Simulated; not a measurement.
# Tc of LaC2 (I4/mmm) from its phonons, part 3 of 3

Each step names its level of theory.

So far, log mean phonon energy ħω_log (meV): step 2 (resistivity: LDA at its own relaxed cell) 21.4; step 3 (coupling and resistivity: PseudoDojo files, PBEsol PseudoDojo norm-conserving) 20.9.

**4. Electron–phonon run: finite displacements**

Finite displacements in a supercell are the other road to force constants and couplings; here with the base functional.

This step: DFT PBEsol, scalar-relativistic, plane waves, PAW.

Input file input.yaml:

```yaml
crystal:
  lattice:
    - [-1.9458893432, 1.9458893432, 3.264882709]
    - [1.9458893432, -1.9458893432, 3.264882709]
    - [1.9458893432, 1.9458893432, -3.264882709]
  atoms:
    - { symbol: La, position: [0.0, 0.0, 0.0] }
    - { symbol: C, position: [0.4009399493, 0.4009399493, 0.0] }
    - { symbol: C, position: [0.5990600507, 0.5990600507, 0.0] }
kpoints:
  mp_grid: { grid: [9, 9, 9] }
hamiltonian:
  xc: pbesol
scf:
  occupations: { method: methfessel_paxton, width: 0.2 }
output:
  eigenvalues: true
phonons:
  method: fd
  supercell: [3, 3, 3]
  temperatures: { t_max: 1000, t_step: 50 }
  qpath:
    path:
      - [[0.0, 0.0, 0.0], [0.0, 0.0, 0.5], [0.25, 0.25, 0.25], [0.0, 0.5, 0.0], [0.0, 0.0, 0.0], [0.5, 0.5, -0.5], [0.33880576, 0.66119424, -0.33880576]]
      - [[-0.33880576, 0.33880576, 0.33880576], [0.0, 0.0, 0.0]]
      - [[0.0, 0.0, 0.5], [-0.17761151, 0.17761151, 0.5]]
      - [[0.5, 0.5, -0.17761151], [0.5, 0.5, -0.5]]
    npoints: 10
  electrical_resistivity:
    mesh: [12, 12, 12]
    temperatures: [20.0, 50.0, 80.0, 100.0, 150.0, 200.0, 273.0, 300.0, 400.0, 500.0, 600.0, 800.0]
  superconductivity: { mesh: [12, 12, 12], eliashberg_equations: false }
```

On the command line:

```
$ dft run input.yaml --threads 8 --pin off --max-ram 16384MiB --backend cpu --events-out ev --progress --plain --runs-dir out
```

Numbers of over 12 decimals in the logs are rounded to 6 here.

Log:

```text
[...]
Crystal: 81 atoms, lattice volume = 1335.142 Å³
Basis set: ecut = 420 eV, 26097 PW (Γ), exchange–correlation on 180×180×180 points (8 copies of the dense FFT grid, shifted against one another)
Bands: 378, of which v1, the nominal top of the filled ones, is band 257 counted from 1 (256 counted from 0)
Symmetry: 432 space group operations
k-points: 6 of 27
[...]
SCF iter   1: F=—  HF=-179685.840739 eV  |F-HF|=—  |Δ(HF+E_count)|=         —  Δρ=1.31e-8  dr2=2.10e-12  ethr=1.00e-12  ⟨swp⟩=3.0  Hψ=5402  notcnv=0
[...]
SCF iter   2: F=-179685.840739 eV  HF=-179685.840739 eV  |F-HF|=5.82e-11  |Δ(HF+E_count)|=  2.91e-11  S|Δr|=    0.00e0  Δρ=7.61e-9  dr2=7.84e-13  ethr=1.00e-12  ⟨swp⟩=3.0  Hψ=3966  notcnv=0
SCF 1 converged in 2 iterations: F = -179685.840739 eV  dr2 = 7.84e-13
[...]
Symmetry: 2 space group operations
k-points: 10 of 27 (time reversal used)
[...]
iter 1 solved again at ethr=5.31e-8 eV; its pass at ethr=3.10e-3 eV (dr2=2.73e-4 eV) is discarded
[...]
SCF iter  10: F=-179685.840716 eV  HF=-179685.840716 eV  |F-HF|=5.82e-11  |Δ(HF+E_count)|=  5.82e-11  S|Δr|=    0.00e0  Δρ=1.11e-8  dr2=1.70e-12  ethr=1.00e-12  ⟨swp⟩=5.2  Hψ=12902  notcnv=0
SCF 2 converged in 10 iterations: F = -179685.840716 eV  dr2 = 1.70e-12
[...]
SCF iter   9: F=-179685.840668 eV  HF=-179685.840668 eV  |F-HF|=5.82e-11  |Δ(HF+E_count)|=  8.73e-11  S|Δr|=    0.00e0  Δρ=1.38e-8  dr2=3.38e-12  ethr=1.00e-12  ⟨swp⟩=6.0  Hψ=13065  notcnv=0
SCF 3 converged in 9 iterations: F = -179685.840668 eV  dr2 = 3.38e-12
[...]
SCF iter   1: F=—  HF=-179685.841734 eV  |F-HF|=—  |Δ(HF+E_count)|=         —  Δρ=8.29e-7  dr2=3.91e-9  ethr=3.21e-8  ⟨swp⟩=6.5  Hψ=26607  notcnv=0
eigensolver tolerance schedule: the retry pair's looser diagonalisation over-reported the residual by 42177.71 of it (diagonalisation noise at 0.78 of the residual, at the tolerance the schedule requests for it); recorded, not acted on — ethr = c·dr2/N_el stays at c = 1.0e-1
SCF iter   2: F=—  HF=-179685.840669 eV  |F-HF|=—  |Δ(HF+E_count)|=   1.07e-3  S|Δr|=    0.00e0  Δρ=4.14e-7  dr2=8.36e-10  ethr=1.00e-12  ⟨swp⟩=4.0  Hψ=10758  notcnv=0
[...]
SCF iter   5: F=-179685.840669 eV  HF=-179685.840669 eV  |F-HF|=2.91e-11  |Δ(HF+E_count)|=  2.91e-11  S|Δr|=    0.00e0  Δρ=1.07e-8  dr2=3.36e-12  ethr=1.00e-12  ⟨swp⟩=6.0  Hψ=13393  notcnv=0
SCF 4 converged in 5 iterations: F = -179685.840669 eV  dr2 = 3.36e-12
[...]
Crystal: 3 atoms, lattice volume = 49.450 Å³
Basis set: ecut = 420 eV, 967 PW (Γ), exchange–correlation on 60×60×60 points (8 copies of the dense FFT grid, shifted against one another)
Bands: 14, of which v1, the nominal top of the filled ones, is band 10 counted from 1 (9 counted from 0)
Symmetry: 16 space group operations
k-points: 75 of 729
[...]
SCF iter   1: F=—  HF=-6655.035950 eV  |F-HF|=—  |Δ(HF+E_count)|=         —  Δρ=5.71e-3  dr2=2.03e-2  ethr=1.77e-3  ⟨swp⟩=4.1  Hψ=4641  notcnv=0
[...]
SCF iter   8: F=-6655.031138 eV  HF=-6655.031138 eV  |F-HF|=0.00e0  |Δ(HF+E_count)|=  1.86e-10  S|Δr|=    0.00e0  Δρ=2.50e-7  dr2=4.39e-11  ethr=1.00e-12  ⟨swp⟩=3.0  Hψ=2686  notcnv=0
SCF 5 converged in 8 iterations: F = -6655.031138 eV  dr2 = 4.39e-11
[...]
SCF converged after 2 iterations
[...]
Free energy (F): -179685.840739 eV
[...]
Internal energy: -179685.788100 eV  (E = F + TS)
E sigma→0 (E₀):  -179685.827579 eV
Entropy (-TS):   -0.052640 eV (-0.650 meV/atom)
Fermi energy:    10.620541 eV
[...]
--- Band table (eV; the first three rows and the last of 6) ---
  k-point 0: bands = [... 253 lower, 10.4932, 10.4932, 10.4932, 10.4932, 10.4997, 10.4997, 11.1658, 11.1773, ... 117 higher]
  k-point 1: bands = [... 253 lower, 10.6024, 10.6359, 10.6359, 10.6359, 10.6359, 10.6848, 10.6848, 10.8488, ... 117 higher]
  k-point 2: bands = [... 253 lower, 10.4984, 10.5432, 10.5742, 10.6714, 10.7513, 10.9024, 10.9024, 10.9276, ... 117 higher]
  k-point 5: bands = [... 253 lower, 10.0508, 10.0508, 10.1922, 10.4515, 10.6196, 10.6196, 10.8206, 10.9240, ... 117 higher]
--- Phonons: 3 displaced members + reference (amplitude 0.0025 Å, Σ member SCF iterations 24) ---
  symmetry images taken by strict's conditions (phonons.symmetry_images: auto; settled by the scattering of the electrons by the phonons, which is asked for)
  ASR residual: 1.866e-3 → 0.000e0 eV/Å²; symmetrization residual: 1.452e-4 eV/Å²
  largest component of a force at the reference: 2.5e-6 eV/Å
  ASR residual per site (eV/Å²): 6.31e-4 1.87e-3 1.87e-3
  Γ frequencies (cm⁻¹): 0.00 0.00 0.00 290.01 290.01 337.20 353.86 353.86 1654.39
[...]
--- Electrical resistivity: potentials and phonons of a 3×3×3 supercell ---
[...]
at the Fermi level of each mesh (of a tensor a third of its trace):
[...]
12×12×12                     0.5197              5.6040    0.4903    0.5043          20.884
          6×6×6                     0.6371              5.3888    0.5815    0.6100          20.803
          3×3×3                     0.4715              5.3159    0.3857    0.4185          23.863
  resistivity on the deck's mesh, µΩ·cm:
[...]
20.00     2.0361e-2              no     2.3371e-2     2.3371e-2     1.4339e-2       4.9488e-2         2.1892e-2
     50.00     7.7783e-1              no     8.9066e-1     8.9066e-1     5.5217e-1       9.6388e-1         7.3505e-1
     80.00      2.2271e0              no      2.5508e0      2.5508e0      1.5796e0        2.4526e0          2.0588e0
    100.00      3.3741e0              no      3.8623e0      3.8623e0      2.3975e0        3.6484e0          3.1209e0
    150.00      6.6960e0              no      7.6579e0      7.6579e0      4.7722e0        7.0573e0          6.2210e0
    200.00      1.0246e1              no      1.1711e1      1.1711e1      7.3156e0        1.0645e1          9.5419e0
    273.00      1.5373e1              no      1.7563e1      1.7563e1      1.0993e1        1.5841e1          1.4339e1
    300.00      1.7234e1              no      1.9686e1      1.9686e1      1.2329e1        1.7736e1          1.6079e1
    400.00      2.4007e1              no      2.7409e1      2.7409e1      1.7204e1        2.4662e1          2.2410e1
    500.00      3.0663e1              no      3.4987e1      3.4987e1      2.2015e1        3.1496e1          2.8621e1
    600.00      3.7242e1              no      4.2467e1      4.2467e1      2.6791e1        3.8272e1          3.4754e1
    800.00      5.0207e1              no      5.7187e1      5.7187e1      3.6249e1        5.1702e1          4.6821e1
[...]
vibrations of 27 cells: unjudged by the run; compare a larger repeat
[...]
--- Superconductivity: potentials and phonons of a 3×3×3 supercell ---
[...]
mesh         λ    ħω_log (meV)  μ* declared at (meV)
       12×12×12    0.4903          20.884               41.805
          6×6×6    0.5815          20.803               42.146
          3×3×3    0.3857          23.863               43.339
  λ by the species' shares of the modes' patterns: La 0.2510, C 0.2394
[...]
0.08      3.643         3.744             -             -             -             -              -
      0.10      2.724         2.791             -             -             -             -              -
      0.12      1.946         1.989             -             -             -             -              -
      0.13      1.611         1.646             -             -             -             -              -
      0.14      1.313         1.340             -             -             -             -              -
      0.16      0.824         0.839             -             -             -             -              -
      0.20      0.236         0.240             -             -             -             -              -
[...]
vibrations of 27 cells: unjudged by the run; compare a larger repeat
[...]
```

It took 14 min on 8 threads of Arm Neoverse V1, shared host; peak memory 12 GiB; 1.8 h of CPU time.

Numbers from this step:

| Property | Result |
| --- | --- |
| zero point energy | 0.2174 eV/cell |
| highest frequency, solved or plainly interpolated | 1654 cm⁻¹ |
| Debye temperature (second moment) | 1093 K |
| coupling constant λ | 0.4903 |
| density of states at the Fermi level | 0.5197 states/eV a spin and cell |
| log mean phonon energy ħω_log | 20.88 meV |
| transport coupling constant λ_tr | 0.5231, 0.5231, 0.4666 (xx, yy, zz) |
| Drude plasma energy | 5.24, 5.24, 6.269 eV (xx, yy, zz) |
| resistivity times mean free path | 14.62, 14.62, 10.05 × 10⁻¹⁶ Ω m² (xx, yy, zz) |
| second-moment phonon energy ħω₂ | 41.80 meV |

Transition temperatures:

```
  μ*  McMillan Tc (K)  Allen–Dynes Tc (K)
0.08             3.64                3.74
 0.1             2.72                2.79
0.12             1.95                1.99
0.13             1.61                1.65
0.14             1.31                1.34
0.16            0.824               0.839
 0.2            0.236                0.24
```

The Eliashberg function α²F has structure finer than the step of the table below, so its rows give means over 20 meV, whole bins alone (the curve runs from 0.801 to 204 meV). Peaks (meV: height): α²F 13.6: 0.310, 36.1: 0.356, 42.5: 0.592, 196.3: 0.365; α²F tr 13.6: 0.396, 36.1: 0.330, 42.5: 0.610, 196.3: 0.509.

Table of Eliashberg function α²F by phonon energy; means over each step:

```
phonon energy (meV)     α²F  α²F tr
                 20  0.0630  0.0752
                 40   0.219   0.220
                 60       0       0
```

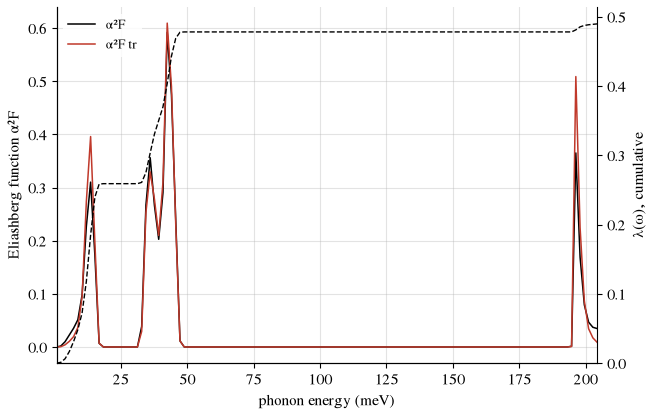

Eliashberg function α²F against phonon energy. The dashed line is the running λ.

The Eliashberg function α²F has structure finer than the step of the table below, so its rows give means over 10 meV, whole bins alone (the curve runs from 0.801 to 204 meV). Peaks (meV: height): α²F 13.6: 0.310, 36.1: 0.356, 42.5: 0.592, 196.3: 0.365; La 13.6: 0.302; C 36.1: 0.342, 42.5: 0.584, 196.3: 0.365.

Table of Eliashberg function α²F by phonon energy; means over each step:

```
phonon energy (meV)      α²F       La        C
                 10    0.127    0.121  0.00607
                 20   0.0204   0.0200   3.6e-4
                 30   0.0446  0.00336   0.0413
                 40    0.349  0.00703    0.342
                 50   0.0449   4.1e-4   0.0445
                 60        0        0        0
                 70        0        0        0
                 80        0        0        0
                 90        0        0        0
                100        0        0        0
                110        0        0        0
                120        0        0        0
                130        0        0        0
                140        0        0        0
                150        0        0        0
                160        0        0        0
                170        0        0        0
                180        0        0        0
                190  0.00557   1.5e-6  0.00557
```

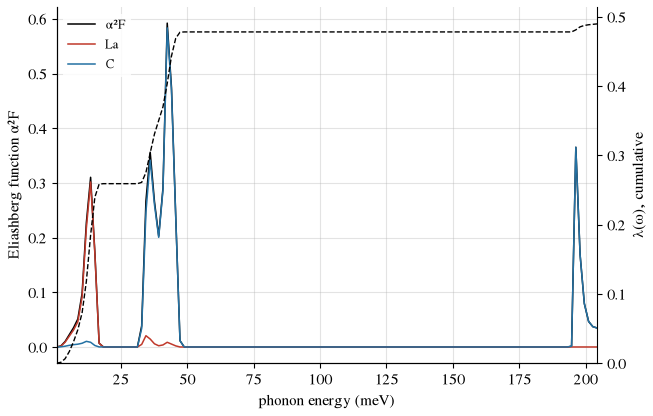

Eliashberg function α²F against phonon energy. The dashed line is the running λ.

**5. What came out**

| Item | Value |
| --- | --- |
| meshes | supercell 3×3×3, k 9×9×9, scattering 12×12×12 |
| coupling constant λ | 0.490 |
| log mean phonon energy ħω_log | 20.9 meV |
| Allen–Dynes Tc at μ* = 0.1 | 2.79 K |
| Allen–Dynes Tc at μ* = 0.13 | 1.65 K |

**Reading.** In the last run (PBEsol, finite displacements, supercell 3×3×3, k 9×9×9, scattering 12×12×12), with λ = 0.49 and ħω_log = 20.9 meV, Tc at μ* = 0.13 is 1.6 K by McMillan's formula and 1.6 K by Allen and Dynes's. Allen and Dynes's formula meets the measured 1.6 K at μ* near 0.13. Raising μ* from 0.10 to 0.16 lowers the Allen–Dynes value from 2.8 to 0.84 K. By the run's own test λ is not converged in the fine mesh: it moves by 19 % between the two finest. The run's transport test calls it not converged in the mesh; ρ(300 K) moves by 37 % in the component that moves most. λ of these runs moves by 18 to 19 % between their two finest meshes, and Tc by more, so small gaps between the runs or to the measured value rank nothing. In 3 of the runs shown, the last among them, the self-energy step met imaginary modes and the program fell back to plain Fourier phonons, a sign of a lattice near an instability that the q mesh may not hold. These meshes are coarse. Over the runs, λ takes the values 0.484, 0.489 and 0.490, in the order shown. μ* is a typed number, phonons are harmonic, and spin fluctuations are left out; at μ* = 0.13 McMillan's formula turns 1 % in λ into about 5.2 % in Tc.

Comparison with the measured values:

| quantity | measured | Allen–Dynes, LDA, q 3×3×3, fine 12×12×12 | Allen–Dynes, PBEsol, q 3×3×3, fine 12×12×12, PseudoDojo files | Allen–Dynes, PBEsol, q 3×3×3, fine 12×12×12, displacements |
| --- | --- | --- | --- | --- |
| superconducting transition temperature (μ* = 0.13) (kelvin) | 1.6 | 1.57 (-1.9 %) | 1.62 (+1.2 %) | 1.65 (+3.1 %) |

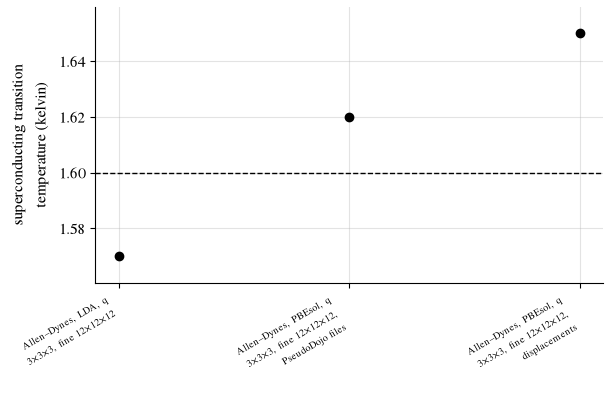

The superconducting transition temperature by level; the dashed line is the measured value.

Measured values from arxiv:1210.4624 (2012).

How well it matches: For the superconducting transition temperature, of the levels listed nearest comes Allen–Dynes, PBEsol, q 3×3×3, fine 12×12×12, PseudoDojo files (+1.2 %, good agreement) and farthest Allen–Dynes, PBEsol, q 3×3×3, fine 12×12×12, displacements (+3.1 %, good agreement). Limits of convergence are named above.

[Logs are printed without paths, hosts, clocks, repeated set-up lines and the standing remarks that a program may print on its own settings, such as how far it seeks lower states.]

[Hosts, paths, dates, database ids (printed as entryN), source tags and the programs' standing remarks are cut or masked in the printed files.]
